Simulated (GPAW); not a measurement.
# GeSe (Pnma): dielectric function, part 2 of 2

Wanted: the dielectric function of GeSe (Pnma), with cost.

GPAW 26.7.0; PBE and many-body steps on it, plane waves.

So far. Step 4 (ALDA response): The static value is 19.31. Step 5 (RPA response, local-field cutoff (2×6×6 mesh, 240 …): The static value is 20.45.

The database entry behind the starting cell differs from later determinations by our own check (about 0.3 % short), so it need not match the best structure at ambient conditions.

**6. RPA response, fewer bands (2×6×6 mesh, 25 bands, screening to 50 eV, broadening 0.2 eV)**

Level of this step: linear response, RPA, on PBE, plane waves, PAW (GPAW).

Input file run.py:

```python
import json
import numpy as np
from gpaw.mpi import world
from gpaw.response.df import DielectricFunction

df = DielectricFunction('full.gpw',
    ecut=50,
    nbands=25,
    eta=0.2,
    frequencies={'type': 'nonlinear', 'domega0': 0.05, 'omega2': 10.0},
    intraband=False,
    txt='df.txt')
res = {'optical': {}, 'eels': []}
for d in 'xyz':
    y0, y = df.get_dielectric_function(direction=d, xc='RPA', filename=None)
    res['optical'][d] = [y0.real, y0.imag, y.real, y.imag]
res['w'] = df.get_frequencies()
for q_c in []:
    res['eels'].append(df.get_eels_spectrum(q_c=q_c, xc='RPA', filename=None))

if world.rank == 0:
    with open('result.json', 'w') as f:
        json.dump(res, f, default=lambda x: x.tolist())
```

On the command line:

```bash
mpirun -n 4 gpaw python run.py
```

Numbers of over 12 decimals in the logs are rounded to 6 here.

Output:

```text
Using integrator: PointIntegrator
NonLinearFrequencyDescriptor(from 0.000 to 19.707 eV, 218 points)
Nonperiodic BCs:  [False False False]
Using integrator: PointIntegrator
NonLinearFrequencyDescriptor(from 0.000 to 19.707 eV, 218 points)
Nonperiodic BCs:  [False False False]

Calculating chi0 body with:
    Ground state adapter containing:
    Number of spins: 1
    Number of kpoints: 72
    Number of irreducible kpoints: 40
    Number of completely occupied states: 20
    Number of partially occupied states: 20
    Occupied states memory: 7.91015625 M / cpu

[...]
Ground state adapter containing:
    Number of spins: 1
    Number of kpoints: 72
    Number of irreducible kpoints: 40
    Number of completely occupied states: 20
    Number of partially occupied states: 20
    Occupied states memory: 7.91015625 M / cpu

    Linear response parametrization:
    Number of frequency points: 218
    Planewave cutoff: 50.0
    Number of bands: 25
    Number of planewaves: 141
    Broadening (eta): 0.2
Integrating chi0 head and wings.

Symmetries of q_c:
    Direct symmetries (Uq -> q): 2
    Indirect symmetries (TUq -> q): 0
In total 2 allowed symmetries.

  [... matrices ...]
40 groups of equivalent kpoints. 44.444444% reduction.

Integral kind: spectral function wings
```

Elapsed: 6.6 s, on 4 MPI ranks of Arm Neoverse V1, shared host; peak memory 1.5 GiB; 26 s of CPU time.

Numbers from this step:

```yaml
eps_at_zero_frequency: 16.27
the_same_without_local_fields: 17.54
```

**7. RPA response, scissors (2×6×6 mesh, 240 bands, screening to 50 eV, broadening 0.2 eV)**

Edit run.py of step 6 so:

```diff
@@ -7,3 +7,3 @@
     ecut=50,
-    nbands=25,
+    nbands=240,
     eta=0.2,
@@ -11,2 +11,3 @@
     intraband=False,
+    eshift=0.5,
     txt='df.txt')
```

On the command line:

```bash
mpirun -n 4 gpaw python run.py
```

Output:

```text
Using integrator: PointIntegrator
NonLinearFrequencyDescriptor(from 0.000 to 72.321 eV, 363 points)
Nonperiodic BCs:  [False False False]
Using integrator: PointIntegrator
NonLinearFrequencyDescriptor(from 0.000 to 72.321 eV, 363 points)
Nonperiodic BCs:  [False False False]

Calculating chi0 body with:
    Ground state adapter containing:
    Number of spins: 1
    Number of kpoints: 72
    Number of irreducible kpoints: 40
    Number of completely occupied states: 20
    Number of partially occupied states: 20
    Occupied states memory: 7.91015625 M / cpu

[...]
Number of spins: 1
    Number of kpoints: 72
    Number of irreducible kpoints: 40
    Number of completely occupied states: 20
    Number of partially occupied states: 20
    Occupied states memory: 7.91015625 M / cpu

    Linear response parametrization:
    Number of frequency points: 363
    Planewave cutoff: 50.0
    Number of bands: 240
    Number of planewaves: 141
    Broadening (eta): 0.2
Integrating chi0 head and wings.

Symmetries of q_c:
    Direct symmetries (Uq -> q): 2
    Indirect symmetries (TUq -> q): 0
In total 2 allowed symmetries.

  [... matrices ...]
40 groups of equivalent kpoints. 44.444444% reduction.

Integral kind: spectral function wings
```

Run time: 55 s. Hardware: 4 MPI ranks; peak memory 2.5 GiB; 3.6 min of CPU time.

Numbers from this step:

```yaml
eps_at_zero_frequency: 15.78
the_same_without_local_fields: 17.45
```

The static value is 15.78.

The ε₂ has structure finer than the step of the table below, so its rows give means over 5 eV, whole bins alone (the curve runs from 0 to 39.8 eV). Peaks (eV: height): xx, no local fields 2.2: 29.0, 3.8: 22.6; xx, local fields 2.2: 27.6; yy, no local fields 3.2: 27.6; yy, local fields 3.2: 24.9; zz, no local fields 3.8: 25.2.

RPA, broadening 0.2 eV. ε₂ against photon energy; means over each step:

```
photon energy (eV)  xx, no local fields  xx, local fields  yy, no local fields  yy, local fields  zz, no local fields  zz, local fields
                 5                 13.8              11.7                 13.8              12.7                 13.2              11.7
                10                 2.56              2.64                 2.35              2.11                 2.52              2.22
                15                0.599             0.792                0.620             0.631                0.657             0.804
                20                0.235             0.311                0.245             0.325                0.246             0.324
                25                0.105             0.158                0.103             0.157                0.106             0.167
                30               0.0561            0.0963               0.0583             0.101               0.0573             0.106
                35               0.0343            0.0712               0.0330            0.0719               0.0308            0.0659
```

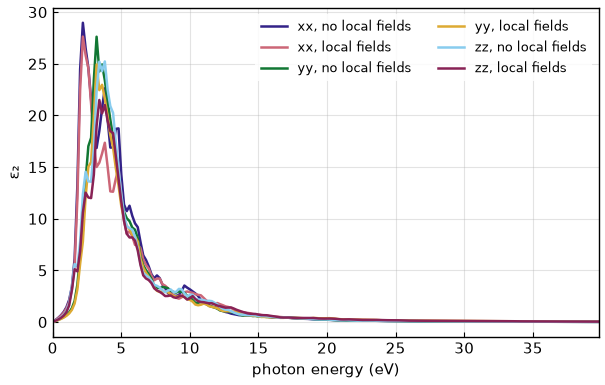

ε₂, plotted against photon energy.

**8. RPA response, no empty band (2×6×6 mesh, 20 bands, screening to 30 eV, broadening 0.2 eV)**

Edit run.py of step 7 so:

```diff
@@ -6,4 +6,4 @@
 df = DielectricFunction('full.gpw',
-    ecut=50,
-    nbands=240,
+    ecut=30,
+    nbands=20,
     eta=0.2,
@@ -11,3 +11,2 @@
     intraband=False,
-    eshift=0.5,
     txt='df.txt')
```

On the command line:

```bash
mpirun -n 4 gpaw python run.py
```

Output:

```text
Using integrator: PointIntegrator
NonLinearFrequencyDescriptor(from 0.000 to 14.734 eV, 184 points)
Nonperiodic BCs:  [False False False]
Using integrator: PointIntegrator
NonLinearFrequencyDescriptor(from 0.000 to 14.734 eV, 184 points)
Nonperiodic BCs:  [False False False]

Calculating chi0 body with:
    Ground state adapter containing:
    Number of spins: 1
    Number of kpoints: 72
    Number of irreducible kpoints: 40
    Number of completely occupied states: 20
    Number of partially occupied states: 20
    Occupied states memory: 7.91015625 M / cpu

[...]
Ground state adapter containing:
    Number of spins: 1
    Number of kpoints: 72
    Number of irreducible kpoints: 40
    Number of completely occupied states: 20
    Number of partially occupied states: 20
    Occupied states memory: 7.91015625 M / cpu

    Linear response parametrization:
    Number of frequency points: 184
    Planewave cutoff: 30.0
    Number of bands: 20
    Number of planewaves: 69
    Broadening (eta): 0.2
Integrating chi0 head and wings.

Symmetries of q_c:
    Direct symmetries (Uq -> q): 2
    Indirect symmetries (TUq -> q): 0
In total 2 allowed symmetries.

  [... matrices ...]
40 groups of equivalent kpoints. 44.444444% reduction.

Integral kind: spectral function wings
```

Run time: 5.3 s. Hardware: 4 MPI ranks; peak memory 1.2 GiB; 20 s of CPU time.

This step gave:

```yaml
eps_at_zero_frequency: 1
the_same_without_local_fields: 1
```

The run ended normally, though the input holds a fault or crude settings.

The fault put into this input: no empty band.

**9. The runs together**

Times are wall times on 4 MPI ranks of Arm Neoverse V1, shared host, good to a factor of about two.

```
                                                                                           run   ε(0)  without local fields   time
                                                                                  RPA response  18.44                 20.50  2 min
                                                                                 ALDA response  19.31                 20.50   97 s
RPA response, local-field cutoff (2×6×6 mesh, 240 bands, screening to 5 eV, broadening 0.2 eV)  20.45                 20.50   69 s
       RPA response, fewer bands (2×6×6 mesh, 25 bands, screening to 50 eV, broadening 0.2 eV)  16.27                 17.54  6.6 s
         RPA response, scissors (2×6×6 mesh, 240 bands, screening to 50 eV, broadening 0.2 eV)  15.78                 17.45   55 s
```

**10. Results**

| Quantity | Value |
| --- | --- |
| RPA response | ε(0) 18.44 |
| ALDA response | ε(0) 19.31 |
| RPA response, local-field cutoff (2×6×6 mesh, 240 bands, screening to 5 eV, broadening 0.2 eV) | ε(0) 20.45 |
| RPA response, fewer bands (2×6×6 mesh, 25 bands, screening to 50 eV, broadening 0.2 eV) | ε(0) 16.27 |
| RPA response, scissors (2×6×6 mesh, 240 bands, screening to 50 eV, broadening 0.2 eV) | ε(0) 15.78 |

In the optical limit the electronic ε(0) is 18.44, against 20.50 without local fields. ALDA response: ε(0) = 19.31. RPA response, local-field cutoff (2×6×6 mesh, 240 bands, screening to 5 eV, broadening 0.2 eV): ε(0) = 20.45. RPA response, fewer bands (2×6×6 mesh, 25 bands, screening to 50 eV, broadening 0.2 eV): ε(0) = 16.27. RPA response, scissors (2×6×6 mesh, 240 bands, screening to 50 eV, broadening 0.2 eV): ε(0) = 15.78. ε(0) converges slowly with a Γ-centred mesh, and this one is not shown settled. Unless a shift is named, the levels are those of the density functional, and only a kernel with a long-range part can bind an exciton.

[Paths, hosts, dates, memory and timing lines, banners, echoed tables and standing remarks are left out of the program output.]

[Logs are printed without paths, hosts, clocks, repeated set-up lines and the standing remarks that a program may print on its own settings, such as how far it seeks lower states.]

[Runs of the session that timed out or met a known fault of the program may be left out.]

[Hosts, paths, dates, database ids (printed as entryN), source tags and the programs' standing remarks are cut or masked in the printed files.]
